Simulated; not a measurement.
# Atoms in Ca₅Ga₂N₄

Ca₅Ga₂N₄ (space group Cmce, No. 64), a = 4.873 Å, b = 11.190 Å and c = 14.344 Å. This is the relaxed structure, by PBE.

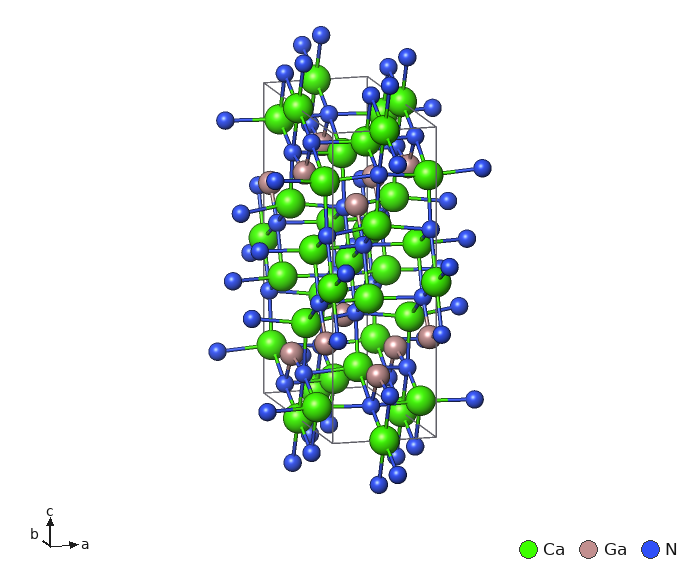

The frame is the conventional cell. Atoms beyond the cell are drawn where they complete the neighbours of those inside.

Of the 20 Ca atoms in the cell, 16 have four N neighbours, 2.40–2.51 Å away. The other 4 have four N neighbours, 2.42–2.46 Å away, in a flat square. Around each Ga lie two N, 1.97–2.01 Å away. Each N is bound to five Ca and one Ga. The bonds link all atoms into one three-dimensional net.

The conventional cell holds 4 formula units in 782.1 Å³, which makes a density of 3.36 g/cm³. The run says nothing on whether this crystal structure is the stable one.

The run (cell relaxation, PBE, Ca5Ga2N4, 22 atoms, k-mesh 9×9×3, cutoff 420 eV) took 2.4 min on 4 threads of Intel Xeon Platinum 8488C (Sapphire Rapids), shared host.
